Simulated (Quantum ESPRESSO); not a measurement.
## MgS: band edges, effective masses and transport

How do electrons and holes move in MgS? Find the band edges, their curvature and the transport coefficients against doping.

Program: Quantum ESPRESSO 7.5. Level of theory: DFT LDA, scalar-relativistic, plane waves, GBRV ultrasoft pseudopotentials. Results are calculated unless marked as measured.

### 1. The structure

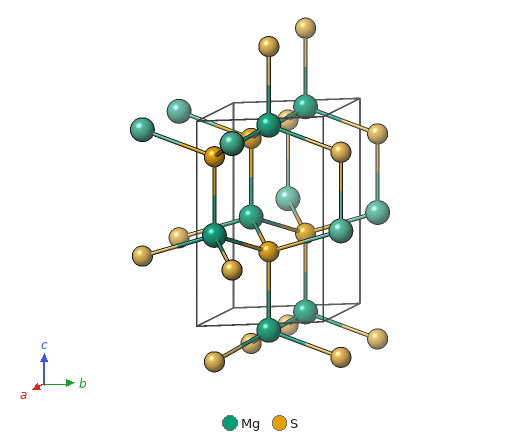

The starting structure, seen slightly off an axis (magnesium teal, sulfur orange). 2×1×1 cells are drawn. Some periodic images of atoms are drawn too.

### 2. A first look on a coarse mesh

A cheap first run: it tells metal from semiconductor and sets the mesh and the occupations of what follows.

probe.in

```
 &control
    calculation='scf',
    prefix='x',
    outdir='./tmp',
    pseudo_dir='./pseudo',
    tprnfor=.true.,
    tstress=.true.,
    verbosity='high',
 /
 &system
    ibrav=0,
    nat=4,
    ntyp=2,
    ecutwfc=45.0,
    ecutrho=270.0,
    occupations='smearing',
    smearing='gaussian',
    degauss=0.01,
 /
 &electrons
    conv_thr=1.0d-07,
    mixing_beta=0.7,
    electron_maxstep=100,
 /
ATOMIC_SPECIES
 Mg     24.3050  Mg.upf
 S      32.0600  S.upf
CELL_PARAMETERS angstrom
     4.034621936    0.000000000    0.000000000
    -2.017310968    3.494085092    0.000000000
     0.000000000    0.000000000    6.432294000
ATOMIC_POSITIONS crystal
 Mg     0.666666667   0.333333333   0.495755000
 Mg     0.333333333   0.666666667   0.995755000
 S      0.333333333   0.666666667   0.379244000
 S      0.666666667   0.333333333   0.879244000
K_POINTS automatic
 6 6 4 0 0 0
```

Launch:

```sh
OMP_NUM_THREADS=1 mpirun -n 4 pw.x -nk 4 -in probe.in > probe.out
```

Log:

```text
Program PWSCF v.7.5

     This program is part of the open-source Quantum ESPRESSO suite
     for quantum simulation of materials; please cite
         "P. Giannozzi et al., J. Phys.:Condens. Matter 21 395502 (2009);
         "P. Giannozzi et al., J. Phys.:Condens. Matter 29 465901 (2017);
         "P. Giannozzi et al., J. Chem. Phys. 152 154105 (2020);
     in publications or presentations arising from this work. More details at

     Message from routine setup:
     using ibrav=0 with symmetry is DISCOURAGED, use correct ibrav instead

     G-vector sticks info
     --------------------
     sticks:   dense  smooth     PW     G-vecs:    dense   smooth      PW
     Sum        1069     721    211                45795    24987    4031

     Using Slab Decomposition

     bravais-lattice index     =            0
     lattice parameter (alat)  =       7.6243  a.u.
     unit-cell volume          =     611.9259 (a.u.)^3
     number of atoms/cell      =            4
     number of atomic types    =            2
     number of electrons       =        32.00
     number of Kohn-Sham states=           20
     kinetic-energy cutoff     =      45.0000  Ry
     charge density cutoff     =     270.0000  Ry
     scf convergence threshold =      1.0E-07
     mixing beta               =       0.7000
     number of iterations used =            8  plain     mixing
     Exchange-correlation=  SLA  PZ   NOGX NOGC
                           (   1   1   0   0   0   0   0)

     celldm(1)=   7.624330  celldm(2)=   0.000000  celldm(3)=   0.000000
     celldm(4)=   0.000000  celldm(5)=   0.000000  celldm(6)=   0.000000

     crystal axes: (cart. coord. in units of alat)
               a(1) = (   1.000000   0.000000   0.000000 )
               a(2) = (  -0.500000   0.866025   0.000000 )
               a(3) = (   0.000000   0.000000   1.594274 )

     reciprocal axes: (cart. coord. in units 2 pi/alat)
               b(1) = (  1.000000  0.577350 -0.000000 )
               b(2) = (  0.000000  1.154701  0.000000 )
               b(3) = (  0.000000 -0.000000  0.627245 )

     PseudoPot. # 1 for Mg read from file:
     ./pseudo/Mg.upf
     Pseudo is Ultrasoft, Zval = 10.0
     Using radial grid of  821 points,  7 beta functions with:
                l(1) =   0
                l(2) =   0
                l(3) =   0
                l(4) =   1
                l(5) =   1
                l(6) =   2
                l(7) =   2
     Q(r) pseudized with  8 coefficients,  rinner =    1.200   1.200   1.200
                                                       1.200   1.200

     PseudoPot. # 2 for S  read from file:
     ./pseudo/S.upf
     Pseudo is Ultrasoft + core correction, Zval =  6.0
     Using radial grid of  907 points,  6 beta functions with:
                l(1) =   0
                l(2) =   0
                l(3) =   1
                l(4) =   1
                l(5) =   2
                l(6) =   2
     Q(r) pseudized with  8 coefficients,  rinner =    1.300   1.300   1.300
                                                       1.300   1.300

     atomic species   valence    mass     pseudopotential
     Mg               10.00    24.30500     Mg( 1.00)
     S                 6.00    32.06000     S ( 1.00)

     12 Sym. Ops. (no inversion) found ( 6 have fractional translation)

                                    s                        frac. trans.

      isym =  1     identity

 cryst.   s( 1) = (     1          0          0      )
                  (     0          1          0      )
                  (     0          0          1      )

 cart.    s( 1) = (  1.0000000  0.0000000  0.0000000 )
                  (  0.0000000  1.0000000  0.0000000 )
                  (  0.0000000  0.0000000  1.0000000 )

      isym =  2     180 deg rotation - cart. axis [0,0,1]

 cryst.   s( 2) = (    -1          0          0      )    f =(  0.0000000 )
                  (     0         -1          0      )       (  0.0000000 )
                  (     0          0          1      )       (  0.5000000 )

 cart.    s( 2) = ( -1.0000000  0.0000000  0.0000000 )    f =(  0.0000000 )
                  (  0.0000000 -1.0000000  0.0000000 )       (  0.0000000 )
                  (  0.0000000  0.0000000  1.0000000 )       (  0.7971371 )

      isym =  3      60 deg rotation - cryst. axis [0,0,1]

 cryst.   s( 3) = (     1          1          0      )    f =( -0.0000000 )
                  (    -1          0          0      )       (  0.0000000 )
                  (     0          0          1      )       (  0.5000000 )

 cart.    s( 3) = (  0.5000000 -0.8660254  0.0000000 )    f =( -0.0000000 )
                  (  0.8660254  0.5000000  0.0000000 )       (  0.0000000 )
                  (  0.0000000  0.0000000  1.0000000 )       (  0.7971371 )

      isym =  4      60 deg rotation - cryst. axis [0,0,-1]

 cryst.   s( 4) = (     0         -1          0      )    f =( -0.0000000 )
                  (     1          1          0      )       (  0.0000000 )
                  (     0          0          1      )       (  0.5000000 )

 cart.    s( 4) = (  0.5000000  0.8660254  0.0000000 )    f =( -0.0000000 )
                  ( -0.8660254  0.5000000  0.0000000 )       (  0.0000000 )
                  (  0.0000000  0.0000000  1.0000000 )       (  0.7971371 )

      isym =  5     120 deg rotation - cryst. axis [0,0,1]

 cryst.   s( 5) = (     0          1          0      )
                  (    -1         -1          0      )
                  (     0          0          1      )

 cart.    s( 5) = ( -0.5000000 -0.8660254  0.0000000 )
                  (  0.8660254 -0.5000000  0.0000000 )
                  (  0.0000000  0.0000000  1.0000000 )

      isym =  6     120 deg rotation - cryst. axis [0,0,-1]

 cryst.   s( 6) = (    -1         -1          0      )
                  (     1          0          0      )
                  (     0          0          1      )

 cart.    s( 6) = ( -0.5000000  0.8660254  0.0000000 )
                  ( -0.8660254 -0.5000000  0.0000000 )
                  (  0.0000000  0.0000000  1.0000000 )

      isym =  7     inv. 180 deg rotation - cart. axis [0,1,0]

 cryst.   s( 7) = (     1          0          0      )    f =( -0.0000000 )
                  (    -1         -1          0      )       (  0.0000000 )
                  (     0          0          1      )       (  0.5000000 )

 cart.    s( 7) = (  1.0000000  0.0000000  0.0000000 )    f =( -0.0000000 )
                  (  0.0000000 -1.0000000  0.0000000 )       (  0.0000000 )
                  (  0.0000000  0.0000000  1.0000000 )       (  0.7971371 )

[...]
k = 0.0000-0.5774 0.0000 (  3110 PWs)   bands (ev):

[...]
occupation numbers
[...]
k = 0.0000-0.5774 0.1568 (  3118 PWs)   bands (ev):

[...]
occupation numbers
[...]
k = 0.0000-0.5774-0.3136 (  3128 PWs)   bands (ev):

[...]
occupation numbers
[...]
k = 0.1667 0.2887 0.0000 (  3104 PWs)   bands (ev):

[...]
occupation numbers
[...]
k = 0.1667 0.2887 0.1568 (  3123 PWs)   bands (ev):

[...]
occupation numbers
[...]
k = 0.1667 0.2887-0.3136 (  3112 PWs)   bands (ev):

[...]
occupation numbers
[...]
k = 0.1667 0.4811 0.0000 (  3120 PWs)   bands (ev):

[...]
occupation numbers
[...]
k = 0.1667 0.4811 0.1568 (  3127 PWs)   bands (ev):

[...]
occupation numbers
[...]
k = 0.1667 0.4811-0.3136 (  3128 PWs)   bands (ev):

[...]
7.9426   7.9426   9.4580   9.4580

     occupation numbers
[...]
0.0000   0.0000   0.0000   0.0000

          k = 0.3333 0.5774 0.0000 (  3120 PWs)   bands (ev):

[...]
7.5485   9.7254  10.0559  10.0559

     occupation numbers
[...]
0.0000   0.0000   0.0000   0.0000

          k = 0.3333 0.5774 0.1568 (  3120 PWs)   bands (ev):

   -70.2706 -70.2706 -37.7103 -37.7103 -37.7076 -37.7076 -37.7076 -37.7071
    -7.5869  -7.5869   0.2619   0.2619   0.5236   1.3218   2.0234   2.0234
     8.0486   9.1179   9.1179   9.6612

     occupation numbers
     1.0000   1.0000   1.0000   1.0000   1.0000   1.0000   1.0000   1.0000
     1.0000   1.0000   1.0000   1.0000   1.0000   1.0000   1.0000   1.0000
     0.0000   0.0000   0.0000   0.0000

          k = 0.3333 0.5774-0.3136 (  3108 PWs)   bands (ev):

   -70.2706 -70.2706 -37.7104 -37.7104 -37.7075 -37.7075 -37.7073 -37.7073
    -7.5832  -7.5832   0.0603   0.0603   0.8824   0.8824   2.3992   2.3992
     8.4946   8.4946   9.0989   9.0989

     occupation numbers
     1.0000   1.0000   1.0000   1.0000   1.0000   1.0000   1.0000   1.0000
     1.0000   1.0000   1.0000   1.0000   1.0000   1.0000   1.0000   1.0000
     0.0000   0.0000   0.0000   0.0000

     the Fermi energy is     3.9049 ev

!    total energy              =    -298.72725271 Ry
     estimated scf accuracy    <       0.00000007 Ry
     smearing contrib. (-TS)   =      -0.00000000 Ry
     internal energy E=F+TS    =    -298.72725271 Ry

     The total energy is F=E-TS. E is the sum of the following terms:
     one-electron contribution =    -229.89420610 Ry
     hartree contribution      =     115.36778092 Ry
     xc contribution           =     -49.82777659 Ry
     ewald contribution        =    -134.37305094 Ry

     convergence has been achieved in   6 iterations

     Forces acting on atoms (cartesian axes, Ry/au):

     atom    1 type  1   force =    -0.00000000   -0.00000000    0.00199330
     atom    2 type  1   force =     0.00000000   -0.00000000    0.00199330
     atom    3 type  2   force =     0.00000000    0.00000000   -0.00199330
     atom    4 type  2   force =     0.00000000   -0.00000000   -0.00199330
     The non-local contrib.  to forces
     atom    1 type  1   force =     0.00000000   -0.00000000   -0.01757619
     atom    2 type  1   force =     0.00000000    0.00000000   -0.01757619
     atom    3 type  2   force =     0.00000000   -0.00000000   -0.00088656
     atom    4 type  2   force =    -0.00000000    0.00000000   -0.00088656
     The ionic contribution  to forces
     atom    1 type  1   force =    -0.00000002    0.00000001   -0.01976888
     atom    2 type  1   force =     0.00000002   -0.00000001   -0.01976888
     atom    3 type  2   force =     0.00000002   -0.00000001    0.01976888
     atom    4 type  2   force =    -0.00000002    0.00000001    0.01976888
     The local contribution  to forces
     atom    1 type  1   force =    -0.00000040    0.00000023    0.03938862
     atom    2 type  1   force =     0.00000121   -0.00000070    0.03938861
     atom    3 type  2   force =     0.00000002   -0.00000001   -0.02095614
     atom    4 type  2   force =    -0.00000001    0.00000000   -0.02095617
     The core correction contribution to forces
[...]
The Hubbard contrib.    to forces
     atom    1 type  1   force =     0.00000000    0.00000000    0.00000000
     atom    2 type  1   force =     0.00000000    0.00000000    0.00000000
     atom    3 type  2   force =     0.00000000    0.00000000    0.00000000
     atom    4 type  2   force =     0.00000000    0.00000000    0.00000000
     The SCF correction term to forces
     atom    1 type  1   force =     0.00000000   -0.00000000   -0.00005903
     atom    2 type  1   force =    -0.00000000    0.00000000   -0.00005903
     atom    3 type  2   force =    -0.00000000    0.00000000    0.00008713
     atom    4 type  2   force =     0.00000000   -0.00000000    0.00008713

     Total force =     0.003987     Total SCF correction =     0.000149

     Computing stress (Cartesian axis) and pressure

          total   stress  (Ry/bohr**3)                   (kbar)     P=      -21.75
  -0.00014324   0.00000000   0.00000000          -21.07        0.00        0.00
  -0.00000000  -0.00014324   0.00000000           -0.00      -21.07        0.00
   0.00000000   0.00000000  -0.00015710            0.00        0.00      -23.11

     kinetic stress (kbar)   7597.15     -0.00      0.00
                               -0.00   7597.15      0.00
                                0.00      0.00   7612.01

     local   stress (kbar)  -6686.89     -0.00      0.00
                               -0.00  -6686.89     -0.00
                                0.00     -0.00  -7227.84

     nonloc. stress (kbar)   4131.59     -0.00      0.00
                               -0.00   4131.59      0.00
                                0.00      0.00   4123.75

     hartree stress (kbar)   9149.01      0.00     -0.00
                                0.00   9149.01     -0.00
                               -0.00     -0.00   9436.03

     exc-cor stress (kbar)  -1436.17      0.00      0.00
                                0.00  -1436.17      0.00
                                0.00      0.00  -1436.17

     corecor stress (kbar)  -1926.56      0.00      0.00
                                0.00  -1926.56     -0.00
                                0.00     -0.00  -1926.44

     ewald   stress (kbar) -10849.20      0.00     -0.00
                                0.00 -10849.20     -0.00
                               -0.00     -0.00 -10604.46

     hubbard stress (kbar)      0.00      0.00      0.00
                                0.00      0.00      0.00
                                0.00      0.00      0.00

     DFT-D   stress (kbar)      0.00      0.00      0.00
[...]
XDM     stress (kbar)      0.00      0.00      0.00
[...]
dft-nl  stress (kbar)      0.00      0.00      0.00
                                0.00      0.00      0.00
                                0.00      0.00      0.00

     TS-vdW  stress (kbar)      0.00      0.00      0.00
                                0.00      0.00      0.00
                                0.00      0.00      0.00

     MDB     stress (kbar)      0.00      0.00      0.00
                                0.00      0.00      0.00
                                0.00      0.00      0.00

     3D-RISM stress (kbar)      0.00      0.00      0.00
                                0.00      0.00      0.00
                                0.00      0.00      0.00

     Writing all to output data dir ./tmp/x.save/ :
     XML data file, charge density, pseudopotentials, collected wavefunctions

   JOB DONE.
```

The job ended after 8 s (4 MPI ranks of Arm Neoverse V1, shared host; peak memory 0.14 GiB; 32 s of CPU time).

This step gave:

- free energy: -4064.3913 eV
- energy per atom: -1016.0978 eV
- volume per atom: 22.67 Å³
- pressure: -2.175 GPa
- gap on the ground-state mesh: 3.148 eV

Force by atom:

```tsv
atom	x (eV/Å)	y (eV/Å)	z (eV/Å)	size
Mg1	0.0000	0.0000	0.0512	0.0512
Mg2	0.0000	0.0000	0.0512	0.0512
S3	0.0000	0.0000	-0.0512	0.0512
S4	0.0000	0.0000	-0.0512	0.0512
```

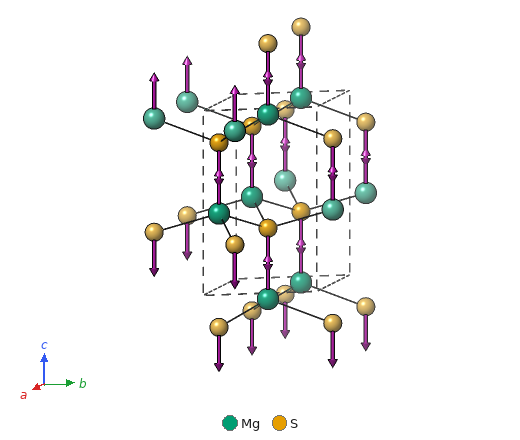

Force as arrows, the longest 0.0512 eV/Å. 2×1×1 cells are drawn. Some periodic images of atoms are drawn too.

The cell starts stretched (-2.2 GPa), and the mesh shows a gap of 3.15 eV.

(Continued in part 2 of 6.)

[Launcher and loader lines and one remark on files are left out of these logs.]

[Logs are printed without paths, hosts, clocks, repeated set-up lines and the standing remarks that a program may print on its own settings, such as how far it seeks lower states.]

[Hosts, paths, dates, database ids (printed as entryN), source tags and the programs' standing remarks are cut or masked in the printed files.]
